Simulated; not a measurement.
**FeCo (Wairauite): what the settings do to the optical spectrum**

Settings are changed, step by step, from a base run on FeCo (Wairauite).

Program: an electronic-structure code. Level of theory: DFT, PBE, plane-wave PAW, default files, scalar-relativistic, independent-particle optical response without local fields. Results are calculated unless marked as measured.

### Step 1. The structure

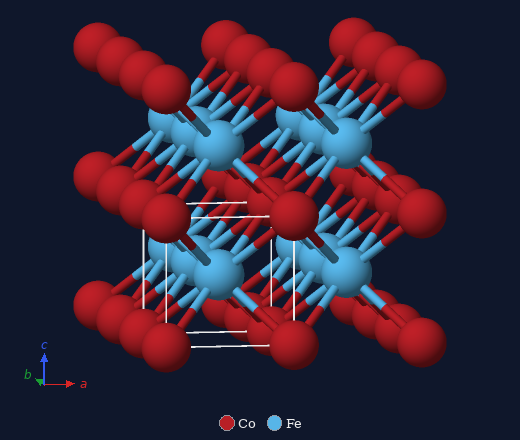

Start, viewed slightly off an axis; cobalt red, iron blue. 2×3×2 cells are drawn. Some periodic images of atoms are drawn too.

As a file:

```cif
data_structure
_symmetry_space_group_name_H-M 'P 1'
_symmetry_Int_Tables_number 1
_cell_length_a 2.8570
_cell_length_b 2.8570
_cell_length_c 2.8570
_cell_angle_alpha 90.000
_cell_angle_beta 90.000
_cell_angle_gamma 90.000
_cell_volume 23.32
loop_
_atom_site_label
_atom_site_type_symbol
_atom_site_fract_x
_atom_site_fract_y
_atom_site_fract_z
_atom_site_occupancy
Co1 Co 0.00000 0.00000 0.00000 1
Fe2 Fe 0.50000 0.50000 0.50000 1
```

### Step 2. Spectrum

The spectrum is a sum over vertical transitions between filled and empty bands at the fixed density, so many empty bands are needed.

input.yaml reads:

```yaml
crystal:
  lattice:
    - [2.857, 0.0, 0.0]
    - [0.0, 2.857, 0.0]
    - [0.0, 0.0, 2.857]
  atoms:
    - { symbol: Co, position: [0.0, 0.0, 0.0], spin: 2.0 }
    - { symbol: Fe, position: [0.5, 0.5, 0.5], spin: 3.0 }
magnetization:
  spin_polarized: true
kpoints:
  mp_grid: { grid: [10, 10, 10] }
scf:
  occupations: { method: fermi_dirac, width: 0.05 }
hamiltonian:
  xc: pbe
  pseudopotentials: { kind: paw }
output:
  optics:
    e_range: [0, 20]
    de: 0.05
    sigma: 0.1
    drude_damping: 0.05
    nscf_kmesh: { grid: [12, 12, 12] }
    bands: { spectra_wanted_up_to: 20 }
```

On the command line:

```
> dft run input.yaml --threads 4 --pin off --max-ram 8192MiB --backend cpu --events-out ev --progress --plain --runs-dir out
```

Numbers of over 12 decimals in the logs are rounded to 6 here.

What it wrote:

```text
[...]
Crystal: 2 atoms, lattice volume = 23.320 Å³
Basis set: ecut = 420 eV, 461 PW (Γ)
Bands: 23, of which v1, the nominal top of the filled ones, is band 17 counted from 1 (16 counted from 0)
[...]
Space group: Pm-3m (ITA 221), of the structure as read, at distance tolerance 2.9e-5 Å
[...]
k-points: 56 of 1000
[...]
SCF 1 converged in 14 iterations: F = -9606.773595 eV  dr2 = 1.21e-13
[...]
SCF converged after 14 iterations
Magnetization: 4.5670 μB (18.7835 up, 14.2165 down)
[...]
Free energy (F): -9606.773595 eV
[...]
Fermi energy:    18.075614 eV
[...]
(head of the table of spectra)
# intraband_term = drude
# n_periodic_directions = 3
# eps1_interband_at_0(xx yy zz xy xz yz) = 184.796556 184.796556 184.796556 -0.000000 0.000000 0.000000
# eps1_interband_at_0_completed(xx yy zz) = 184.920587 184.920587 184.920587
# k_sum = mesh_cells
# eps2_relative_error = 0.0008
# drude_weight_relative_error = 0.0063
# eps1_interband_at_0_relative_error = 0.0043
# f_sum_interband_n_eff(xx yy zz) = 12.958841 12.958841 12.958841
# f_sum_interband_n_eff_momentum_only(xx yy zz) = 7.537115 7.537115 7.537115
# fermi_ev = 18.080952
# fermi_mp_grid = 12 12 12
# fermi_mp_shift = 0 0 0
# occupation_method = fermi_dirac
# smearing_width_ev = 5e-2
# drude_damping_ev = 5e-2
# drude_plasma_energy_squared_ev2(xx yy zz xy xz yz) = 41.095457 41.095457 41.095457 -0.000000 -0.000000 0.000000
# drude_plasma_energy_ev(xx yy zz) = 6.410574 6.410574 6.410574
# f_sum_intraband_n_eff(xx yy zz) = 0.695040 0.695040 0.695040
# f_sum_n_eff(xx yy zz) = 13.653881 13.653881 13.653881 of n_electrons = 33.000000
```

It took 1.8 min on 4 threads of Intel Xeon at 2.50GHz (Skylake/Cascade Lake), shared host; peak memory 1.5 GiB.

Numbers from this step:

| Quantity | Value |
| --- | --- |
| magnetization | 4.567 μB |
| absolute magnetization | 4.829 μB |
| site moments | 1.836, 2.833 μB |
| main peak of the optical conductivity above 1 eV, first axis | 2.477 eV |
| Drude plasma energy, first axis | 6.411 eV |
| bands summed | 36 |
| spectra valid up to | 31.31 eV |
| program's estimate of the k-sum error in Im epsilon | 0.08 % |
| electrons in the f-sum | 13.65 |

The Im ε, any direction has structure finer than the step of the table below, so its rows give means over 2 eV, whole bins alone (the curve runs from 0.3 to 20 eV). Peaks (eV: height): 0.9: 50.5, 2.5: 34.4.

The Im ε, any direction by photon energy; means over each step:

| photon energy (eV) | Im ε, any direction |
| --- | --- |
| 2 | 27.5 |
| 4 | 8.61 |
| 6 | 4.63 |
| 8 | 2.62 |
| 10 | 2.85 |
| 12 | 2.29 |
| 14 | 1.67 |
| 16 | 1.22 |
| 18 | 1.20 |

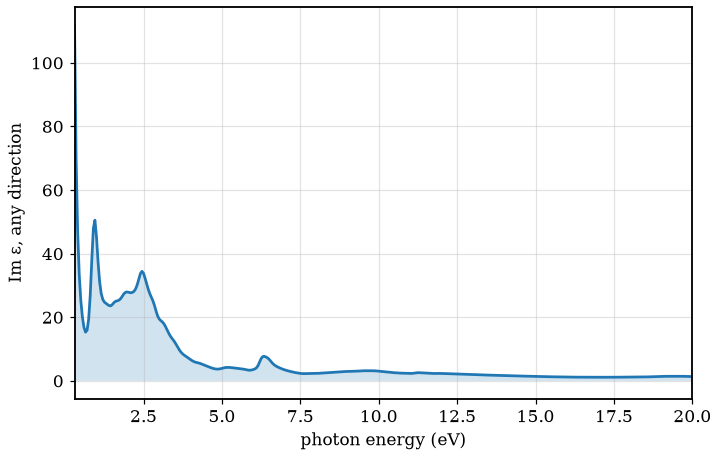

Im ε, any direction, plotted against photon energy.

### Step 3. Functional LDA

Another local or semilocal functional on the same cell shows how much of the result is the choice of functional.

This step: DFT, LDA, plane-wave PAW, default files, scalar-relativistic, independent-particle optical response without local fields.

input.yaml: that of step 2 with these lines changed.

```diff
@@ -15,3 +15,3 @@
 hamiltonian:
-  xc: pbe
+  xc: lda
   pseudopotentials: { kind: paw }
```

What it wrote:

```text
[...]
Crystal: 2 atoms, lattice volume = 23.320 Å³
Basis set: ecut = 420 eV, 461 PW (Γ)
Bands: 23, of which v1, the nominal top of the filled ones, is band 17 counted from 1 (16 counted from 0)
[...]
k-points: 56 of 1000
[...]
SCF 1 converged in 14 iterations: F = -9482.526663 eV  dr2 = 6.50e-12
[...]
SCF converged after 14 iterations
Magnetization: 4.5173 μB (18.7587 up, 14.2413 down)
[...]
Free energy (F): -9482.526663 eV
[...]
Fermi energy:    17.585868 eV
[...]
(head of the table of spectra)
# intraband_term = drude
# n_periodic_directions = 3
[...]
# eps1_interband_at_0_completed(xx yy zz) = 223.069137 223.069137 223.069137
# k_sum = mesh_cells
# eps2_relative_error = 0.0010
# drude_weight_relative_error = 0.0079
# eps1_interband_at_0_relative_error = 0.0048
# f_sum_interband_n_eff(xx yy zz) = 13.001649 13.001649 13.001649
# f_sum_interband_n_eff_momentum_only(xx yy zz) = 7.591321 7.591321 7.591321
# fermi_ev = 17.599232
# fermi_mp_grid = 12 12 12
# fermi_mp_shift = 0 0 0
# occupation_method = fermi_dirac
# smearing_width_ev = 5e-2
# drude_damping_ev = 5e-2
[...]
# drude_plasma_energy_ev(xx yy zz) = 6.188131 6.188131 6.188131
# f_sum_intraband_n_eff(xx yy zz) = 0.647642 0.647642 0.647642
# f_sum_n_eff(xx yy zz) = 13.649292 13.649292 13.649292 of n_electrons = 33.000000
```

Run time: 1.8 min. Hardware: 4 threads; peak memory 1.5 GiB; 6.5 min of CPU time.

Numbers from this step:

| Property | Result |
| --- | --- |
| magnetization | 4.517 μB |
| absolute magnetization | 4.661 μB |
| site moments | 1.799, 2.754 μB |
| main peak of the optical conductivity above 1 eV, first axis | 2.274 eV |
| Drude plasma energy, first axis | 6.188 eV |
| spectra valid up to | 31.10 eV |
| program's estimate of the k-sum error in Im epsilon | 0.1 % |

The Im ε has structure finer than the step of the table below, so its rows give means over 1 eV, whole bins alone (the curve runs from 0.3 to 20 eV). Peaks (eV: height): base run 0.9: 50.5, 2.5: 34.4; functional LDA 0.8: 62.3, 2.2: 35.9.

The runs together. The Im ε by photon energy; means over each step:

| photon energy (eV) | base run | functional LDA |
| --- | --- | --- |
| 1 | 28.1 | 36.9 |
| 2 | 28.1 | 31.8 |
| 3 | 21.1 | 18.4 |
| 4 | 7.22 | 6.96 |
| 5 | 4.06 | 4.25 |
| 6 | 4.83 | 5.23 |
| 7 | 3.78 | 3.30 |
| 8 | 2.41 | 2.40 |
| 9 | 2.94 | 2.86 |
| 10 | 2.97 | 2.92 |
| 11 | 2.45 | 2.41 |
| 12 | 2.30 | 2.27 |
| 13 | 1.99 | 1.96 |
| 14 | 1.67 | 1.65 |
| 15 | 1.40 | 1.38 |
| 16 | 1.21 | 1.19 |
| 17 | 1.13 | 1.12 |
| 18 | 1.18 | 1.18 |
| 19 | 1.36 | 1.36 |

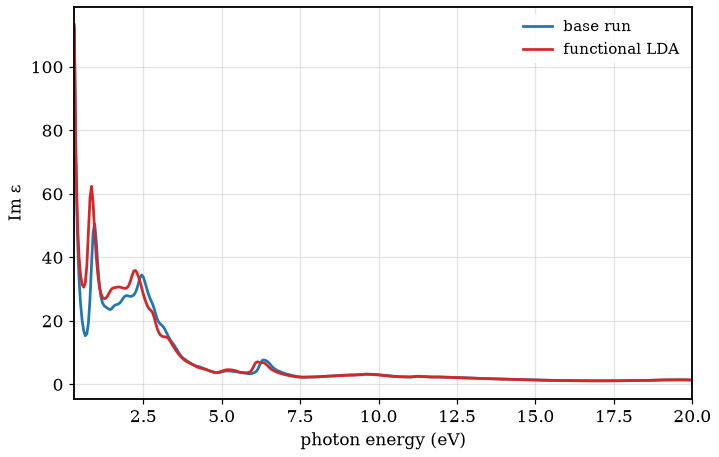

Im ε against photon energy.

The conductivity's main peak above 1 eV goes from 2.48 to 2.27 eV and the Drude plasma energy along the first axis goes from 6.41 to 6.19 eV, at about the same cost.

### Step 4. Summary of results

```json
{"main peak of the optical conductivity above 1 eV, first axis": "2.48 eV", "Drude plasma energy, first axis": "6.41 eV"}
```

In words: The Drude plasma energy along the first axis moves in “functional LDA” (-3 %). Along x the bare Drude plasma energy is 6.4 eV; Re ε first rises through zero at 1.52 eV, far lower, because interband transitions screen the carriers. Im ε is 24 there, so the loss peak at that energy is weak. In the base run ε includes the program's bounded estimate of what the bands above those summed add. The carriers' damping of 0.05 eV is typed, not computed; at 0.8 eV the carriers give 15 % of Im ε along the first axis; the rest comes from the sum over bands, which at low energy also holds close bands and the noise of the mesh. The magnetic state comes from one start and need not be the lowest. The Fermi-Dirac width of 0.05 eV acts as an electron temperature of 580 K in the carriers' term.

[Logs are printed without paths, hosts, clocks, repeated set-up lines and the standing remarks that a program may print on its own settings, such as how far it seeks lower states.]

[Hosts, paths, dates, database ids (printed as entryN), source tags and the programs' standing remarks are cut or masked in the printed files.]
